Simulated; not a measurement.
# C₂H₁₁AlFNSi: single points with varied inputs, part 2 of 2

Gaussian basis; the settings change from run to run. Earlier steps stand in the parts before.

## Step 7: revPBE/aug-cc-pVDZ

in.yaml

```yaml
crystal:
  periodic: [false, false, false]
  atoms:
    - {symbol: C, position_ang: [-0.577299, -0.615572, 2.158375]}
    - {symbol: Al, position_ang: [0.750689, -0.341202, 0.737911]}
    - {symbol: C, position_ang: [0.905062, -1.624920, -0.742180]}
    - {symbol: F, position_ang: [2.213656, 0.344001, 1.225774]}
    - {symbol: N, position_ang: [0.073382, 1.409589, -0.146890]}
    - {symbol: Si, position_ang: [-0.858953, 1.233793, -1.656200]}
    - {symbol: H, position_ang: [-0.614931, 0.215735, 2.871217]}
    - {symbol: H, position_ang: [-0.354157, -1.513915, 2.743559]}
    - {symbol: H, position_ang: [-1.589094, -0.752724, 1.759062]}
    - {symbol: H, position_ang: [1.311600, -2.569247, -0.362611]}
    - {symbol: H, position_ang: [1.583646, -1.293226, -1.534583]}
    - {symbol: H, position_ang: [-0.053885, -1.874369, -1.209954]}
    - {symbol: H, position_ang: [-0.449456, 1.885098, 0.583893]}
    - {symbol: H, position_ang: [0.939282, 1.930533, -0.268479]}
    - {symbol: H, position_ang: [-1.446398, 2.542351, -2.039602]}
    - {symbol: H, position_ang: [0.082442, 0.767067, -2.693388]}
    - {symbol: H, position_ang: [-1.934687, 0.256706, -1.385805]}
basis:
  gaussian: {orbitals: aug-cc-pVDZ}
hamiltonian: {xc: {name: revPBE}}
output: {forces: true}
```

The run is started by

```bash
$ dft run in.yaml --threads 4 --pin off --events-out ev --progress --plain --max-ram 11315MiB
```

Log (excerpt; [...] marks lines left out):

```text
Functional definition: revPBE
  name "revPBE"
  cite "Zhang & Yang, Phys. Rev. Lett. 80, 890 (1998) doi:10.1103/PhysRevLett.80.890"
  cite "Perdew, Burke & Ernzerhof, Phys. Rev. Lett. 77, 3865 (1996) doi:10.1103/PhysRevLett.77.3865"
[...]
2261 factors; their error is unknown
[...]
mean field -20933.72876271 eV, -769.3003426385 hartree, gradient 1.5e-5 eV, S^2 0.000000; 0 other end points of the search recorded, 0 dependent functions left out
[...]
reference -20933.72890864 eV, -769.3003480014 hartree; 33, 33 occupied and 212, 212 virtual orbitals, 2261 factors
Total energy: -20933.72890864 eV, -769.3003480014 hartree
Atom 0 at    -0.577299    -0.615572     2.158375 Å, force     0.063158     0.026968    -0.044945 eV/Å
Atom 1 at     0.750689    -0.341202     0.737911 Å, force    -0.769890    -0.651321    -0.167242 eV/Å
[...]
Atom 7 at    -0.354157    -1.513915     2.743559 Å, force     0.082480    -0.392583     0.264945 eV/Å
Atom 8 at    -1.589094    -0.752724     1.759062 Å, force    -0.436263    -0.062752    -0.152367 eV/Å
Atom 9 at     1.311600    -2.569247    -0.362611 Å, force     0.176045    -0.416445     0.148749 eV/Å
Atom 10 at     1.583646    -1.293226    -1.534583 Å, force     0.296371     0.120784    -0.344999 eV/Å
Atom 11 at    -0.053885    -1.874369    -1.209954 Å, force    -0.388744    -0.128671    -0.198681 eV/Å
Atom 12 at    -0.449456     1.885098     0.583893 Å, force    -0.218319     0.301099     0.345906 eV/Å
Atom 13 at     0.939282     1.930533    -0.268479 Å, force     0.391494     0.304282    -0.031091 eV/Å
Atom 14 at    -1.446398     2.542351    -2.039602 Å, force    -0.170802     0.360023    -0.120103 eV/Å
Atom 15 at     0.082442     0.767067    -2.693388 Å, force     0.241002    -0.115868    -0.277144 eV/Å
Atom 16 at    -1.934687     0.256706    -1.385805 Å, force    -0.291398    -0.250961     0.059837 eV/Å
Dipole moment:    -0.565761     0.632652    -0.498770 e Å
```

Wall time 2 s (4 threads of AMD EPYC 9R45, shared host).

Largest force 1.387 eV/Å, dipole 4.73 D.

## Step 8: wB97X-V/def2-mTZVPP

Set apart from the defaults: charge -1, multiplicity 2, restricted open-shell orbitals, atoms shaken by 0.08 Å.

in.yaml

```yaml
crystal:
  periodic: [false, false, false]
  atoms:
    - {symbol: C, position_ang: [-0.657730, -0.714307, 2.281695]}
    - {symbol: Al, position_ang: [0.690046, -0.173164, 0.600219]}
    - {symbol: C, position_ang: [1.012087, -1.737028, -0.722608]}
    - {symbol: F, position_ang: [2.188529, 0.263159, 1.138175]}
    - {symbol: N, position_ang: [0.065357, 1.387966, -0.218844]}
    - {symbol: Si, position_ang: [-0.884146, 1.025736, -1.568211]}
    - {symbol: H, position_ang: [-0.611688, 0.229205, 2.822133]}
    - {symbol: H, position_ang: [-0.359953, -1.406934, 2.775439]}
    - {symbol: H, position_ang: [-1.798516, -0.763275, 1.756037]}
    - {symbol: H, position_ang: [1.313210, -2.397806, -0.284103]}
    - {symbol: H, position_ang: [1.527203, -1.341829, -1.567225]}
    - {symbol: H, position_ang: [-0.233451, -1.989402, -1.120667]}
    - {symbol: H, position_ang: [-0.447583, 1.852555, 0.524590]}
    - {symbol: H, position_ang: [0.992628, 2.086234, -0.159594]}
    - {symbol: H, position_ang: [-1.492055, 2.534165, -2.137549]}
    - {symbol: H, position_ang: [0.180152, 0.748339, -2.561971]}
    - {symbol: H, position_ang: [-2.038710, 0.266912, -1.370861]}
basis:
  gaussian: {orbitals: def2-mTZVPP}
total_charge: -1
magnetization: {spin_polarized: false, initial_magnetization: 1}
hamiltonian: {xc: {name: wB97X-V}}
```

The command is unchanged.

Log (excerpt; [...] marks lines left out):

```text
Functional definition: wB97X-V
  name "wB97X-V"
  cite "Mardirossian & Head-Gordon, Phys. Chem. Chem. Phys. 16, 9904 (2014) doi:10.1039/C3CP54374A"
  cite "Becke, J. Chem. Phys. 107, 8554 (1997) doi:10.1063/1.475007"
  cite "Vydrov & Van Voorhis, J. Chem. Phys. 133, 244103 (2010) doi:10.1063/1.3521275"
[...]
      + integral(e_c_pw_opposite_spin*poly(b97_u_opposite, cos0, cos1)) + vv10(b, c)
1799 factors; their error is unknown
471 factors; integrals over basis functions are off by at most 6.2e-6 eV
[...]
mean field -20930.73831888 eV, -769.1904458549 hartree, gradient 2.2e-5 eV, S^2 0.750000; 2 other end points of the search recorded, 0 dependent functions left out
reference -20930.73831807 eV, -769.1904458251 hartree; 34, 33 occupied and 156, 157 virtual orbitals, 1799 factors
Total energy: -20930.73831807 eV, -769.1904458251 hartree
```

Wall time 6.5 s (4 threads of AMD EPYC 9R45, shared host); peak memory 1.1 GiB.

## Step 9: PBE0/6-31++G**

This run has a point charge of -1.00 e beside it, D3(BJ) with three-body dispersion.

in.yaml

```yaml
crystal:
  periodic: [false, false, false]
  atoms:
    - {symbol: C, position_ang: [-0.577299, -0.615572, 2.158375]}
    - {symbol: Al, position_ang: [0.750689, -0.341202, 0.737911]}
    - {symbol: C, position_ang: [0.905062, -1.624920, -0.742180]}
    - {symbol: F, position_ang: [2.213656, 0.344001, 1.225774]}
    - {symbol: N, position_ang: [0.073382, 1.409589, -0.146890]}
    - {symbol: Si, position_ang: [-0.858953, 1.233793, -1.656200]}
    - {symbol: H, position_ang: [-0.614931, 0.215735, 2.871217]}
    - {symbol: H, position_ang: [-0.354157, -1.513915, 2.743559]}
    - {symbol: H, position_ang: [-1.589094, -0.752724, 1.759062]}
    - {symbol: H, position_ang: [1.311600, -2.569247, -0.362611]}
    - {symbol: H, position_ang: [1.583646, -1.293226, -1.534583]}
    - {symbol: H, position_ang: [-0.053885, -1.874369, -1.209954]}
    - {symbol: H, position_ang: [-0.449456, 1.885098, 0.583893]}
    - {symbol: H, position_ang: [0.939282, 1.930533, -0.268479]}
    - {symbol: H, position_ang: [-1.446398, 2.542351, -2.039602]}
    - {symbol: H, position_ang: [0.082442, 0.767067, -2.693388]}
    - {symbol: H, position_ang: [-1.934687, 0.256706, -1.385805]}
basis:
  gaussian: {orbitals: "6-31++G**", point_charges: [{charge: -1.00, position_ang: [4.787, 0.744, 0.845]}]}
hamiltonian: {xc: {name: PBE0}, dispersion: d3bjatm}
```

Same command.

Log:

```text
Functional definition: PBE0
  name "PBE0"
  cite "Adamo & Barone, J. Chem. Phys. 110, 6158 (1999) doi:10.1063/1.478522"
  cite "Perdew, Burke & Ernzerhof, Phys. Rev. Lett. 77, 3865 (1996) doi:10.1103/PhysRevLett.77.3865"
  parent pbe
  parameter a = 0.25
  parameter kappa = 0.804
  parameter beta = 0.06672455060314922
  exchange = (1 - a)*pbe_x(kappa = kappa, mu = beta*pi^2/3) + a*exact_x
  correlation = pbe_c(beta = beta)
1953 factors; their error is unknown
mean field evaluation 1: about -20905.9936 eV, gradient 9.2e1 eV
mean field evaluation 2: about -20891.6797 eV, gradient 1.1e2 eV
mean field evaluation 4: about -20924.1004 eV, gradient 6.1e0 eV
mean field evaluation 8: about -20924.1760 eV, gradient 3.9e-1 eV
mean field evaluation 16: about -20924.2473 eV, gradient 1.9e-4 eV
mean field -20924.24733883 eV, -768.9519067376 hartree, gradient 2.2e-5 eV, S^2 0.000000; 0 other end points of the search recorded, 0 dependent functions left out
reference -20924.24742483 eV, -768.9519098983 hartree; 33, 33 occupied and 155, 155 virtual orbitals, 1953 factors
Total energy: -20924.60237161 eV, -768.9649539517 hartree
```

Wall time 1.2 s (4 threads of AMD EPYC 9R45, shared host).

## Step 10: PBEsol/pcseg-2

Set apart from the defaults: D3(BJ) with three-body dispersion.

Edit in.yaml of step 9 so:

```diff
@@ -21,3 +21,4 @@
 basis:
-  gaussian: {orbitals: "6-31++G**", point_charges: [{charge: -1.00, position_ang: [4.787, 0.744, 0.845]}]}
-hamiltonian: {xc: {name: PBE0}, dispersion: d3bjatm}
+  gaussian: {orbitals: pcseg-2}
+hamiltonian: {xc: {name: PBEsol}, dispersion: d3bjatm}
+output: {forces: true}
```

The command is unchanged.

Log (excerpt; [...] marks lines left out):

```text
Functional definition: PBEsol
  name "PBEsol"
  cite "Perdew et al., Phys. Rev. Lett. 100, 136406 (2008) doi:10.1103/PhysRevLett.100.136406"
  cite "Perdew, Burke & Ernzerhof, Phys. Rev. Lett. 77, 3865 (1996) doi:10.1103/PhysRevLett.77.3865"
  parent pbesol
[...]
1717 factors; their error is unknown
[...]
mean field -20874.77400053 eV, -767.1337950894 hartree, gradient 3.6e-5 eV, S^2 0.000000; 0 other end points of the search recorded, 0 dependent functions left out
[...]
reference -20874.77407462 eV, -767.1337978123 hartree; 33, 33 occupied and 309, 309 virtual orbitals, 1717 factors
Total energy: -20874.94895793 eV, -767.1402246552 hartree
Atom 0 at    -0.577299    -0.615572     2.158375 Å, force     0.181518     0.067323    -0.211134 eV/Å
Atom 1 at     0.750689    -0.341202     0.737911 Å, force    -0.142886    -0.097586    -0.048936 eV/Å
[...]
Atom 7 at    -0.354157    -1.513915     2.743559 Å, force     0.064186    -0.235927     0.150861 eV/Å
Atom 8 at    -1.589094    -0.752724     1.759062 Å, force    -0.262134    -0.040826    -0.106549 eV/Å
Atom 9 at     1.311600    -2.569247    -0.362611 Å, force     0.108667    -0.247353     0.105051 eV/Å
Atom 10 at     1.583646    -1.293226    -1.534583 Å, force     0.185570     0.090997    -0.212582 eV/Å
Atom 11 at    -0.053885    -1.874369    -1.209954 Å, force    -0.260040    -0.065970    -0.122006 eV/Å
Atom 12 at    -0.449456     1.885098     0.583893 Å, force    -0.226558     0.196557     0.325323 eV/Å
Atom 13 at     0.939282     1.930533    -0.268479 Å, force     0.388951     0.212070    -0.047652 eV/Å
Atom 14 at    -1.446398     2.542351    -2.039602 Å, force    -0.087635     0.181457    -0.061859 eV/Å
Atom 15 at     0.082442     0.767067    -2.693388 Å, force     0.142331    -0.078678    -0.146397 eV/Å
Atom 16 at    -1.934687     0.256706    -1.385805 Å, force    -0.152947    -0.148937     0.041475 eV/Å
Dipole moment:    -0.571956     0.640147    -0.498979 e Å
```

Wall time 1.8 s (4 threads of AMD EPYC 9R45, shared host).

Largest force 0.446 eV/Å, dipole 4.77 D.

## Step 11: The runs in one table

```csv
level,charge,multiplicity,geometry,functions,energy (eV),time
rPW86-PBE/def2-SVPD,0,3,relaxed,219,-20953.002,15 s
wB97X-V/aug-cc-pVDZ,0,1,"relaxed, point charge",245,-20935.346,4.7 s
RPA/aug-pcseg-2,0,3,"relaxed, point charge",537,-20919.014,3.1 min
PBE-QIDH/6-31++G**,0,1,shaken,188,-20917.084,6 s
wB97M-V/x2c-TZVPPall,0,1,shaken,362,-20954.189,31 s
revPBE/aug-cc-pVDZ,0,1,relaxed,245,-20933.729,2 s
wB97X-V/def2-mTZVPP,-1,2,shaken,190,-20930.738,6.5 s
PBE0/6-31++G**,0,1,"relaxed, point charge",188,-20924.602,1.2 s
PBEsol/pcseg-2,0,1,relaxed,342,-20874.949,1.8 s
```

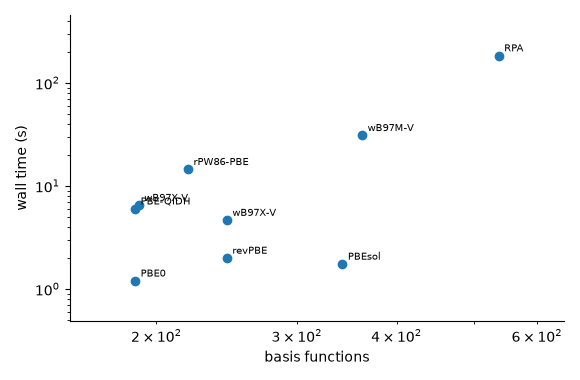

Wall time against the number of basis functions (shared host).

## Step 12: Results

What follows sums up all 2 parts.

| quantity | value |
| --- | --- |
| runs | 9 |
| quickest | PBE0/6-31++G**, 1.2 s |
| slowest | RPA/aug-pcseg-2, 3.1 min |
| spread of total energies, same state and geometry | 58.8 eV |
| dipole, same state and geometry | 4.73 to 4.77 D |

In words: Run time spans a factor of 153, from PBE0/6-31++G** to RPA/aug-pcseg-2. The jobs differ in tasks and options as well as level. The totals spread over 59 eV; they can't be compared across methods or bases. At the PBE0-D4/def2-TZVP geometry and in the same state, the sound runs without point charges leave forces up to 1.39 eV/Å (revPBE/aug-cc-pVDZ), against 33.5 eV/Å where the atoms were moved.
